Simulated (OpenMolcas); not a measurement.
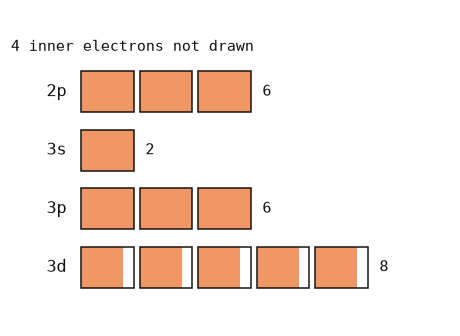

Fig. 1: The outer shells of the leading configuration of the lowest level: a box for each of the 2l + 1 orbitals, shaded by the share of the shell that is filled, with the electron count at the right.

## Ni²⁺: multiconfigurational calculation

- system: Ni²⁺, among 6 point charges of −2 e at 2.09 Å, octahedron (Oh), whose field is part of the energies.
- method: state-averaged SS-CASPT2, IPEA shift 0.25, imaginary shift 0.1 hartree, closed shells 3s 3p correlated, active space 8 electrons in the shell 3d, basis ANO-RCC-VTZP, DKH2 scalar Hamiltonian, spin-orbit coupling by RASSI with atomic mean-field integrals (OpenMolcas)

## Results in brief

- outcome: converged; degenerate states are split by up to 342 cm⁻¹
- energy of the lowest spin-free term: −1524.94304 hartree
- energy of the lowest spin-orbit level: −1524.94446 hartree
- CASPT2 correlation energy: −0.6333 hartree
- largest spread among components of a term: 341.8 cm⁻¹
- lowest reference weight: 0.925
- hardware: 1 thread of AMD EPYC (Zen 3), 16 GiB of memory available, shared host
- wall time: 3.2 s

## Notes

The components of ³T2, which symmetry makes degenerate, are split by 342 cm⁻¹ in CASPT2, and those of 4 more by over 50 cm⁻¹. This is an artefact; the levels of such states rest on averages and are uncertain by about as much. Caveats: point charges lack covalency, field too small at true ligand charges.

## The input
```
&GATEWAY
Coord
1

Ni 0.0 0.0 0.0
Basis=ANO-RCC-VTZP
Group=XYZ
NoMove
AngMom=0.0 0.0 0.0
AMFI
XField
3 Angstrom 0
2.090000 0.000000 0.000000 -2.000000
0.000000 2.090000 0.000000 -2.000000
0.000000 0.000000 2.090000 -2.000000
&SEWARD
&RASSCF
FileOrb=start.orb
Symmetry=1
Spin=3
nActEl=8 0 0
Inactive=3 6
Ras2=5 0
CIRoot=10 10 1
SDav=10
CIMx=300
Iter=120 100
PrWF=0.3
OrbListing=Nothing
MaxOrb=0
>>> COPY $Project.JobIph JOB001
&RASSCF
FileOrb=start.orb
Symmetry=1
Spin=1
nActEl=8 0 0
Inactive=3 6
Ras2=5 0
CIRoot=15 15 1
SDav=15
CIMx=300
Iter=120 100
PrWF=0.3
OrbListing=Nothing
MaxOrb=0
>>> COPY $Project.JobIph JOB002
&RASSI
NrOfJobIphs=2 10 15
1 2 3 4 5 6 7 8 9 10
1 2 3 4 5 6 7 8 9 10 11 12 13 14 15
IphNames
JOB001
JOB002
EJob
SpinOrbit
DIPRint=1.0
SOCoupling=1000.0
Subsets=2
Property=9
'ANGMOM' 1 'ANGMOM' 2 'ANGMOM' 3 'MLTPL  1' 1 'MLTPL  1' 2 'MLTPL  1' 3
'AMFI' 1 'AMFI' 2 'AMFI' 3
SOProperty=3
'ANGMOM' 1 'ANGMOM' 2 'ANGMOM' 3
>>> COPY JOB001 $Project.JobIph
&CASPT2
Multistate=10 1 2 3 4 5 6 7 8 9 10
NoMult
Frozen=2 3
IPEA=0.25
Imaginary=0.1
MaxIter=60
WThr=0.0 0.3 0.05
PrWF=0.5
NoMix
>>> COPY JOB002 $Project.JobIph
&CASPT2
Multistate=15 1 2 3 4 5 6 7 8 9 10 11 12 13 14 15
NoMult
Frozen=2 3
IPEA=0.25
Imaginary=0.1
MaxIter=60
WThr=0.0 0.3 0.05
PrWF=0.5
NoMix
```

The file start.orb holds starting orbitals from an earlier step. A driver script formed the levels outside the program, from RASSI's spin-orbit matrix and the CASPT2 energies (for multi-state variants, the effective Hamiltonian), averaged over the components of each term or state. The log and the time are those of the CASPT2 step.

Command:
```bash
OMP_NUM_THREADS=1 MOLCAS_MEM=1689 MOLCAS_PROJECT=a pymolcas a.inp > a.log  # once for each step of the input, in one work folder
```

## Log (extracts)
```
--- CASPT2 ---
Orbital specifications:
      -----------------------

      Symmetry species                           1   2
                                                ag  au
      Frozen orbitals                            2   3
      Inactive orbitals                          1   3
      Active orbitals                            5   0
      Secondary orbitals                        22  23
      Deleted orbitals                           0   0
      Number of basis functions                 30  29
Type of calculation                        SS-CASPT2
      Fock operator                              state-specific
      IPEA shift                                 0.25
      Real shift                                 0.00
      Imaginary shift                            0.10
      The input orbitals will be transformed to quasi-canonical
Reference energy:       -1524.3097342015
      E2 (Non-variational):      -0.6331809027
      Shift correction:          -0.0001221915
      E2 (Variational):          -0.6333030943
      Total energy:           -1524.9430372957
      Residual norm:              0.0000000506
      Reference weight:           0.93385
      Contributions to the CASPT2 correlation energy
      Active & Virtual Only:         -0.2716888731
      One Inactive Excited:          -0.2740685129
      Two Inactive Excited:          -0.0874235168
Reference energy:       -1524.2961800019
      E2 (Non-variational):      -0.6339909965
      Shift correction:          -0.0001269033
      E2 (Variational):          -0.6341178997
      Total energy:           -1524.9302979017
      Residual norm:              0.0000001688
      Reference weight:           0.93334
      Contributions to the CASPT2 correlation energy
      Active & Virtual Only:         -0.2721561597
      One Inactive Excited:          -0.2743251830
      Two Inactive Excited:          -0.0875096538
::    CASPT2 Root  1     Total energy:  -1524.94303730
::    CASPT2 Root  2     Total energy:  -1524.93029790
::    CASPT2 Root  3     Total energy:  -1524.93140299
::    CASPT2 Root  4     Total energy:  -1524.93185514
::    CASPT2 Root  5     Total energy:  -1524.91753591
::    CASPT2 Root  6     Total energy:  -1524.91765776
::    CASPT2 Root  7     Total energy:  -1524.91759271
::    CASPT2 Root  8     Total energy:  -1524.85434588
::    CASPT2 Root  9     Total energy:  -1524.85401600
::    CASPT2 Root 10     Total energy:  -1524.85418116
--- CASPT2 ---
Orbital specifications:
      -----------------------

      Symmetry species                           1   2
                                                ag  au
      Frozen orbitals                            2   3
      Inactive orbitals                          1   3
      Active orbitals                            5   0
      Secondary orbitals                        22  23
      Deleted orbitals                           0   0
      Number of basis functions                 30  29
Type of calculation                        SS-CASPT2
      Fock operator                              state-specific
      IPEA shift                                 0.25
      Real shift                                 0.00
      Imaginary shift                            0.10
      The input orbitals will be transformed to quasi-canonical
Reference energy:       -1524.2259324271
      E2 (Non-variational):      -0.6509216897
      Shift correction:          -0.0001309592
      E2 (Variational):          -0.6510526489
      Total energy:           -1524.8769850760
      Residual norm:              0.0000001221
      Reference weight:           0.93059
      Contributions to the CASPT2 correlation energy
      Active & Virtual Only:         -0.2812775725
      One Inactive Excited:          -0.2749115780
      Two Inactive Excited:          -0.0947325392
Reference energy:       -1524.2259324271
      E2 (Non-variational):      -0.6508776823
      Shift correction:          -0.0001310509
      E2 (Variational):          -0.6510087332
      Total energy:           -1524.8769411603
      Residual norm:              0.0000001225
      Reference weight:           0.93059
      Contributions to the CASPT2 correlation energy
      Active & Virtual Only:         -0.2812436715
      One Inactive Excited:          -0.2749014441
      Two Inactive Excited:          -0.0947325667
::    CASPT2 Root  1     Total energy:  -1524.87698508
::    CASPT2 Root  2     Total energy:  -1524.87694116
::    CASPT2 Root  3     Total energy:  -1524.86651210
::    CASPT2 Root  4     Total energy:  -1524.86704143
::    CASPT2 Root  5     Total energy:  -1524.86706382
::    CASPT2 Root  6     Total energy:  -1524.83422604
::    CASPT2 Root  7     Total energy:  -1524.82826628
::    CASPT2 Root  8     Total energy:  -1524.82698929
::    CASPT2 Root  9     Total energy:  -1524.82693168
::    CASPT2 Root 10     Total energy:  -1524.82212588
::    CASPT2 Root 11     Total energy:  -1524.82205583
::    CASPT2 Root 12     Total energy:  -1524.81935259
::    CASPT2 Root 13     Total energy:  -1524.82003773
::    CASPT2 Root 14     Total energy:  -1524.81942127
::    CASPT2 Root 15     Total energy:  -1524.68968744
```

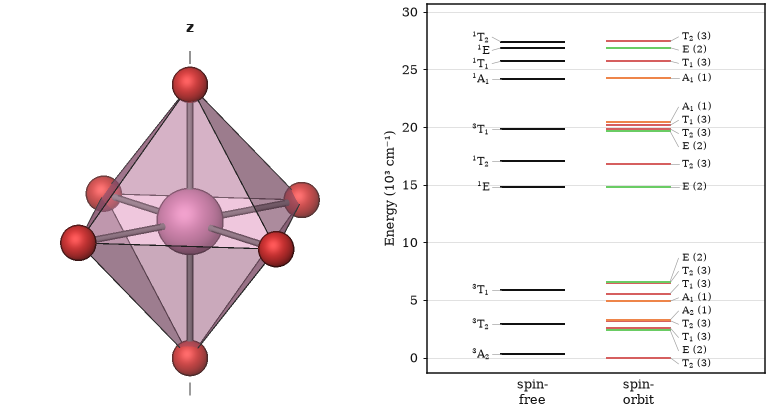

Fig. 2: Ni²⁺ (3d⁸) among 6 point charges of −2 e at 2.09 Å, arranged as: octahedron (Oh), with its levels. Labels give the representation in O, Td, D4 or D3 as the site allows (double group for half-integer spin) where it could be assigned and, in brackets, the degeneracy; spin-free states, where drawn, share the zero of the spin-orbit levels. The ground level is T₂, 3-fold degenerate, 100 % from states of spin multiplicity 3. The next level lies at 2,410 cm⁻¹ (E). The lowest spin-free state is ³A₂, from the free-ion F term; of the same spin there follow at 2,600 cm⁻¹ (³T₂), 5,580 cm⁻¹ (³T₁) and 19,500 cm⁻¹ (³T₁) above it.
